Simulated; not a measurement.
## Run report: CH$_{4}$AlF, geometry relaxation

System: CH$_{4}$AlF.
Method: RKS PBE0-D4/def2-TZVP.

Figures and captions count atoms from 1; the log counts them from 0 in places.

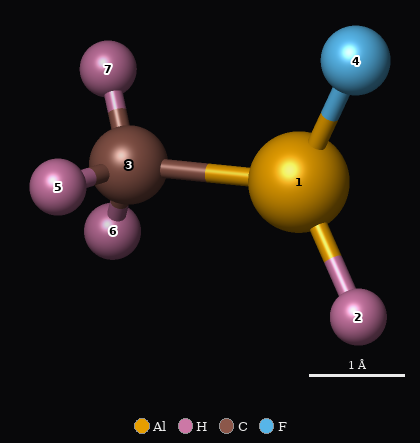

Fig. 1: The input geometry (ball-and-stick view, seen at a tilt; atoms are numbered from 1 in the order of the input). Sticks mark near contacts. Bond lengths as drawn: Al–C 1.95 Å, Al–F 1.67 Å, Al–H 1.59 Å and C–H 1.09 to 1.10 Å.

Input
```yaml
crystal:
  periodic: [false, false, false]
  atoms:
    - {symbol: Al, position_ang: [-1.052991, 0.200682, -0.239769]}
    - {symbol: H, position_ang: [-1.664436, -0.835954, -1.277372]}
    - {symbol: C, position_ang: [-0.033203, 1.761463, -0.823442]}
    - {symbol: F, position_ang: [-1.843385, 0.296678, 1.230093]}
    - {symbol: H, position_ang: [-0.713339, 2.492177, -1.274451]}
    - {symbol: H, position_ang: [0.706495, 1.504829, -1.587795]}
    - {symbol: H, position_ang: [0.484089, 2.267242, -0.004262]}
basis:
  gaussian: {orbitals: def2-TZVP}
hamiltonian: {xc: pbe0, dispersion: d4}
relax: {f_tol: 0.005, max_steps: 200}
```

Hardware: 8 threads of Oxide Virtual Turin-like, 27 GiB of memory available, shared host.

Command:
```bash
dft run in.yaml --threads 8 --pin off --events-out ev --progress --plain --max-ram 19148MiB
```

Output
```
Functional definition: PBE0
  name "PBE0"
  cite "Adamo & Barone, J. Chem. Phys. 110, 6158 (1999) doi:10.1063/1.478522"
  cite "Perdew, Burke & Ernzerhof, Phys. Rev. Lett. 77, 3865 (1996) doi:10.1103/PhysRevLett.77.3865"
  parent pbe
  parameter a = 0.25
  parameter kappa = 0.804
  parameter beta = 0.06672455060314922
  exchange = (1 - a)*pbe_x(kappa = kappa, mu = beta*pi^2/3) + a*exact_x
  correlation = pbe_c(beta = beta)
791 factors; their error is unknown
mean field evaluation 1: about -10405.1931 eV, gradient 6.2e1 eV
mean field evaluation 2: about -10398.8708 eV, gradient 8.3e1 eV
mean field evaluation 4: about -10412.6501 eV, gradient 4.4e0 eV
mean field evaluation 8: about -10412.7085 eV, gradient 3.2e-2 eV
mean field -10412.70851645 eV, -382.6599799921 hartree, gradient 6.4e-5 eV, S^2 0.000000; 0 other end points of the search recorded, 0 dependent functions left out
the calculation of the forces begins
reference -10412.70854631 eV, -382.6599810896 hartree; 16, 16 occupied and 107, 107 virtual orbitals, 791 factors
relax step   1: F+E_penalty+E_count = -10412.77859802 eV  Δ(F+E_penalty+E_count) = +0.000e0 eV  max|allowed force component| = 9.141e-1 eV/Å  Δτ_max = 0.0000 Å  (24 SCF iters, accepted)
these checks for a lower state are left out or cut short: starts, cluster_reference, orbital_swaps, neighbouring_geometries, increment
791 factors; their error is unknown
mean field evaluation 16: about -10412.7697 eV, gradient 2.9e-1 eV
mean field -10412.78936286 eV, -382.6629510429 hartree, gradient 2.5e-5 eV, S^2 0.000000; 0 other end points of the search recorded, 0 dependent functions left out
the calculation of the forces begins
reference -10412.78939254 eV, -382.6629521338 hartree; 16, 16 occupied and 107, 107 virtual orbitals, 791 factors
relax step   2: F+E_penalty+E_count = -10412.85909690 eV  Δ(F+E_penalty+E_count) = -8.050e-2 eV  max|allowed force component| = 8.763e-1 eV/Å  Δτ_max = 0.1948 Å  (32 SCF iters, accepted)
these checks for a lower state are left out or cut short: starts, cluster_reference, orbital_swaps, neighbouring_geometries, increment
791 factors; their error is unknown
mean field -10412.81105571 eV, -382.6637482406 hartree, gradient 2.5e-5 eV, S^2 0.000000; 0 other end points of the search recorded, 0 dependent functions left out
the calculation of the forces begins
reference -10412.81108540 eV, -382.6637493317 hartree; 16, 16 occupied and 107, 107 virtual orbitals, 791 factors
relax step   3: F+E_penalty+E_count = -10412.88101689 eV  Δ(F+E_penalty+E_count) = -2.192e-2 eV  max|allowed force component| = 7.550e-1 eV/Å  Δτ_max = 0.0464 Å  (27 SCF iters, accepted)
these checks for a lower state are left out or cut short: starts, cluster_reference, orbital_swaps, neighbouring_geometries, increment
791 factors; their error is unknown
mean field evaluation 32: about -10412.8208 eV, gradient 2.0e-1 eV
mean field -10412.82085666 eV, -382.6641084189 hartree, gradient 2.5e-5 eV, S^2 0.000000; 0 other end points of the search recorded, 0 dependent functions left out
the calculation of the forces begins
reference -10412.82088638 eV, -382.6641095109 hartree; 16, 16 occupied and 107, 107 virtual orbitals, 791 factors
relax step   4: F+E_penalty+E_count = -10412.89086435 eV  Δ(F+E_penalty+E_count) = -9.847e-3 eV  max|allowed force component| = 3.891e-1 eV/Å  Δτ_max = 0.0182 Å  (27 SCF iters, accepted)
these checks for a lower state are left out or cut short: starts, cluster_reference, orbital_swaps, neighbouring_geometries, increment
791 factors; their error is unknown
mean field -10412.82405139 eV, -382.6642258231 hartree, gradient 2.4e-5 eV, S^2 0.000000; 0 other end points of the search recorded, 0 dependent functions left out
the calculation of the forces begins
reference -10412.82408112 eV, -382.6642269157 hartree; 16, 16 occupied and 107, 107 virtual orbitals, 791 factors
relax step   5: F+E_penalty+E_count = -10412.89406643 eV  Δ(F+E_penalty+E_count) = -3.202e-3 eV  max|allowed force component| = 8.806e-2 eV/Å  Δτ_max = 0.0155 Å  (27 SCF iters, accepted)
these checks for a lower state are left out or cut short: starts, cluster_reference, orbital_swaps, neighbouring_geometries, increment
791 factors; their error is unknown
mean field -10412.82458421 eV, -382.6642454036 hartree, gradient 2.4e-5 eV, S^2 0.000000; 0 other end points of the search recorded, 0 dependent functions left out
the calculation of the forces begins
reference -10412.82461393 eV, -382.6642464961 hartree; 16, 16 occupied and 107, 107 virtual orbitals, 791 factors
relax step   6: F+E_penalty+E_count = -10412.89462637 eV  Δ(F+E_penalty+E_count) = -5.599e-4 eV  max|allowed force component| = 8.759e-3 eV/Å  Δτ_max = 0.0106 Å  (28 SCF iters, accepted)
these checks for a lower state are left out or cut short: starts, cluster_reference, orbital_swaps, neighbouring_geometries, increment
791 factors; their error is unknown
mean field -10412.82468569 eV, -382.6642491330 hartree, gradient 2.4e-5 eV, S^2 0.000000; 0 other end points of the search recorded, 0 dependent functions left out
the calculation of the forces begins
reference -10412.82471541 eV, -382.6642502253 hartree; 16, 16 occupied and 107, 107 virtual orbitals, 791 factors
relax step   7: F+E_penalty+E_count = -10412.89473241 eV  Δ(F+E_penalty+E_count) = -1.060e-4 eV  max|allowed force component| = 1.021e-2 eV/Å  Δτ_max = 0.0077 Å  (28 SCF iters, accepted)
these checks for a lower state are left out or cut short: starts, cluster_reference, orbital_swaps, neighbouring_geometries, increment
791 factors; their error is unknown
mean field -10412.82469651 eV, -382.6642495307 hartree, gradient 1.6e-5 eV, S^2 0.000000; 0 other end points of the search recorded, 0 dependent functions left out
the calculation of the forces begins
reference -10412.82472623 eV, -382.6642506227 hartree; 16, 16 occupied and 107, 107 virtual orbitals, 791 factors
relax step   8: F+E_penalty+E_count = -10412.89474645 eV  Δ(F+E_penalty+E_count) = -1.404e-5 eV  max|allowed force component| = 3.345e-3 eV/Å  Δτ_max = 0.0035 Å  (21 SCF iters, accepted)
791 factors; their error is unknown
mean field evaluation 64: about -10412.8053 eV, gradient 2.0e-1 eV
```

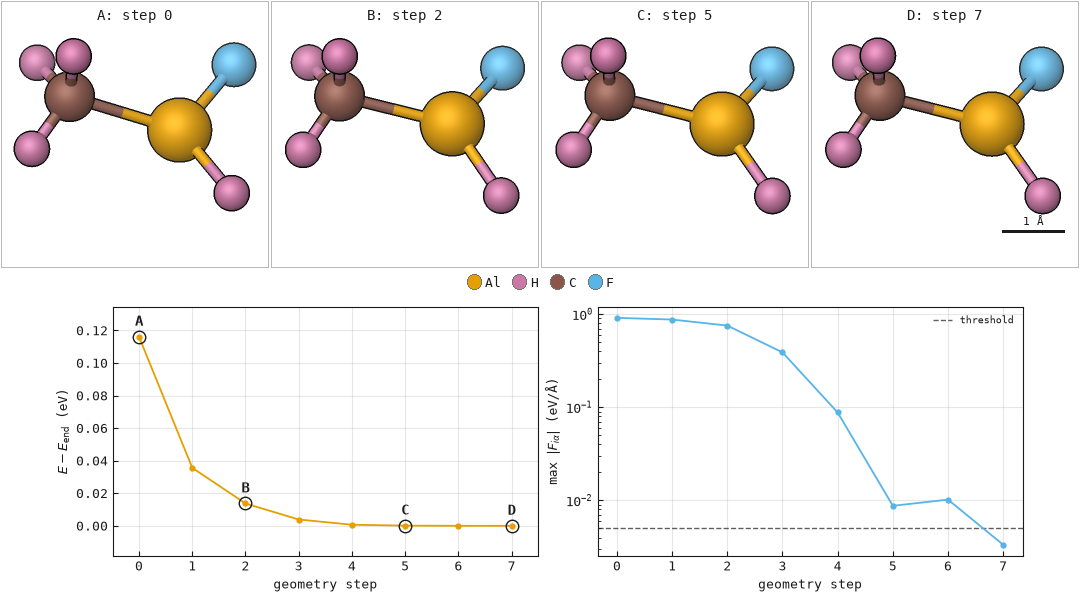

Fig. 2: Frames of the relaxation (ball-and-stick view, seen at a tilt) above the curves, on which the letters mark them (the first geometry is step 0 here and step 1 in the log).

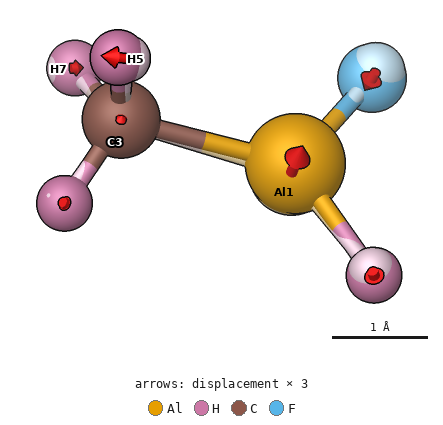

Fig. 3: Start (faint) and end (solid) with the displacements as red arrows, magnified 3 times (ball-and-stick view, seen at a tilt). The two geometries are laid on each other by the best rigid fit. After 7 geometry steps the energy has fallen by 0.116 eV. The largest force component goes from 0.91 to 0.0033 eV/Å. The largest move after the best rigid fit is that of Al1, 0.17 Å. By element the largest moves are Al 0.17 Å, F 0.10 Å, H 0.10 Å, C 0.03 Å. Among the contacts that change: Al1–F4 1.672 → 1.654 Å, Al1–C3 1.954 → 1.938 Å, Al1–H2 1.589 → 1.580 Å. Among the angles that change: H2–Al1–C3 121.8° → 125.8°. (Atoms are counted from 1 in the order of the input.)

```
mean field -10412.82469651 eV, -382.6642495307 hartree, gradient 2.2e-5 eV, S^2 0.000000; 1 other end points of the search recorded, 0 dependent functions left out
the calculation of the forces begins
reference -10412.82472623 eV, -382.6642506227 hartree; 16, 16 occupied and 107, 107 virtual orbitals, 791 factors
Total energy: -10412.89477617 eV, -382.6668249106 hartree
Atom 0 at    -1.180636     0.293875    -0.305586 Å, force    -0.000498    -0.000113     0.001705 eV/Å
Atom 1 at    -1.632152    -0.899981    -1.236359 Å, force    -0.000228    -0.000486    -0.001425 eV/Å
Atom 2 at    -0.052553     1.778731    -0.831768 Å, force     0.003036     0.003345    -0.002255 eV/Å
Atom 3 at    -1.755540     0.246221     1.244714 Å, force     0.000117     0.000150     0.000864 eV/Å
Atom 4 at    -0.651908     2.560060    -1.312430 Å, force    -0.000298    -0.001172     0.000276 eV/Å
Atom 5 at     0.704985     1.471093    -1.558152 Å, force    -0.000568    -0.000290     0.000734 eV/Å
Atom 6 at     0.451034     2.237117     0.022583 Å, force    -0.001560    -0.001434     0.000100 eV/Å
Dipole moment:     0.193043     0.139151    -0.295526 e Å
```

Trajectory as extended XYZ (Å, eV, eV/Å), 8 frames, from step=1 to step=8
```
7
Properties=species:S:1:pos:R:3:forces:R:3 step=1 energy=-10412.77860
Al   -1.0530    0.2007   -0.2398   -0.9141   0.7498  -0.1482
H    -1.6644   -0.8360   -1.2774    0.2605  -0.1954   0.2056
C    -0.0332    1.7615   -0.8234    0.3235  -0.2850   0.2070
F    -1.8434    0.2967    1.2301    0.4414  -0.2121  -0.2868
H    -0.7133    2.4922   -1.2745   -0.1183  -0.0904   0.0285
H     0.7065    1.5048   -1.5878   -0.0008   0.0214   0.0132
H     0.4841    2.2672   -0.0043    0.0078   0.0117  -0.0194
7
Properties=species:S:1:pos:R:3:forces:R:3 step=2 energy=-10412.85910
Al   -1.1995    0.3036   -0.3167    0.0113  -0.2399   0.7551
H    -1.6426   -0.9153   -1.2561    0.0236   0.2693   0.1521
C    -0.0245    1.7765   -0.8235   -0.1927  -0.1542   0.0062
F    -1.7763    0.2458    1.2703    0.2531   0.0569  -0.8763
H    -0.6817    2.5161   -1.2940    0.0932   0.1657  -0.0713
H     0.7260    1.4923   -1.5677   -0.0925  -0.0304   0.0182
H     0.4818    2.2682    0.0108   -0.0960  -0.0674   0.0160
7
Properties=species:S:1:pos:R:3:forces:R:3 step=3 energy=-10412.88102
Al   -1.1894    0.2983   -0.3119    0.0179   0.1094   0.7550
H    -1.6160   -0.8801   -1.2419   -0.1198  -0.1876  -0.1478
C    -0.0391    1.7697   -0.8264   -0.1311   0.0507  -0.0297
F    -1.7735    0.2449    1.2597    0.1806   0.0288  -0.5848
H    -0.6684    2.5319   -1.3021    0.0448   0.0623  -0.0077
H     0.7047    1.4749   -1.5711    0.0144  -0.0264   0.0270
H     0.4650    2.2476    0.0166   -0.0069  -0.0373  -0.0120
7
Properties=species:S:1:pos:R:3:forces:R:3 step=4 energy=-10412.89086
Al   -1.1755    0.2899   -0.3038   -0.0616   0.0985   0.3891
H    -1.6264   -0.8835   -1.2445   -0.0447  -0.1080  -0.0603
C    -0.0436    1.7723   -0.8269   -0.0663   0.0297  -0.0249
F    -1.7708    0.2482    1.2526    0.1225  -0.0023  -0.3227
H    -0.6654    2.5390   -1.3053    0.0232   0.0129   0.0050
H     0.7041    1.4734   -1.5660    0.0212  -0.0104   0.0122
H     0.4609    2.2477    0.0169    0.0057  -0.0204   0.0017
7
Properties=species:S:1:pos:R:3:forces:R:3 step=5 energy=-10412.89407
Al   -1.1753    0.2962   -0.2984   -0.0451  -0.0542  -0.0314
H    -1.6345   -0.8885   -1.2395    0.0128   0.0072   0.0096
C    -0.0501    1.7788   -0.8314    0.0881  -0.0388   0.0628
F    -1.7634    0.2361    1.2465    0.0214   0.0193   0.0065
H    -0.6584    2.5489   -1.3142   -0.0194   0.0609  -0.0380
H     0.7085    1.4691   -1.5568   -0.0332   0.0048   0.0016
H     0.4564    2.2466    0.0168   -0.0246   0.0008  -0.0109
7
Properties=species:S:1:pos:R:3:forces:R:3 step=6 energy=-10412.89463
Al   -1.1787    0.2937   -0.3023   -0.0004   0.0063  -0.0026
H    -1.6278   -0.8967   -1.2384    0.0000  -0.0057   0.0002
C    -0.0504    1.7783   -0.8297   -0.0087  -0.0054   0.0048
F    -1.7636    0.2456    1.2440    0.0034   0.0009   0.0043
H    -0.6561    2.5560   -1.3081    0.0019   0.0088  -0.0069
H     0.7012    1.4690   -1.5612    0.0070   0.0025  -0.0052
H     0.4586    2.2413    0.0186   -0.0032  -0.0073   0.0054
7
Properties=species:S:1:pos:R:3:forces:R:3 step=7 energy=-10412.89473
Al   -1.1808    0.2941   -0.3046    0.0008  -0.0006  -0.0031
H    -1.6287   -0.9005   -1.2365   -0.0011   0.0005   0.0025
C    -0.0526    1.7787   -0.8317    0.0056   0.0099   0.0036
F    -1.7589    0.2470    1.2446    0.0014   0.0008  -0.0017
H    -0.6526    2.5612   -1.3103    0.0053  -0.0072   0.0040
H     0.7028    1.4704   -1.5604   -0.0049   0.0027   0.0050
H     0.4539    2.2361    0.0219   -0.0072  -0.0060  -0.0102
7
Properties=species:S:1:pos:R:3:forces:R:3 step=8 energy=-10412.89475
Al   -1.1806    0.2939   -0.3056   -0.0005  -0.0001   0.0017
H    -1.6322   -0.9000   -1.2364   -0.0002  -0.0005  -0.0014
C    -0.0526    1.7787   -0.8318    0.0030   0.0033  -0.0023
F    -1.7555    0.2462    1.2447    0.0001   0.0001   0.0009
H    -0.6519    2.5601   -1.3124   -0.0003  -0.0012   0.0003
H     0.7050    1.4711   -1.5582   -0.0006  -0.0003   0.0007
H     0.4510    2.2371    0.0226   -0.0016  -0.0014   0.0001
```

Summary

- outcome: converged
- total energy: −10412.8948 eV
- mean-field energy: −10412.8247 eV
- dispersion energy: −0.0700 eV
- SCF solution under orbital rotations: stable
- largest force (length of the vector) at the end: 0.005 eV/Å
- dipole moment: 1.82 D
- wall time: 7.5 s (CPU time 31 s)
- peak memory: 0.55 GiB
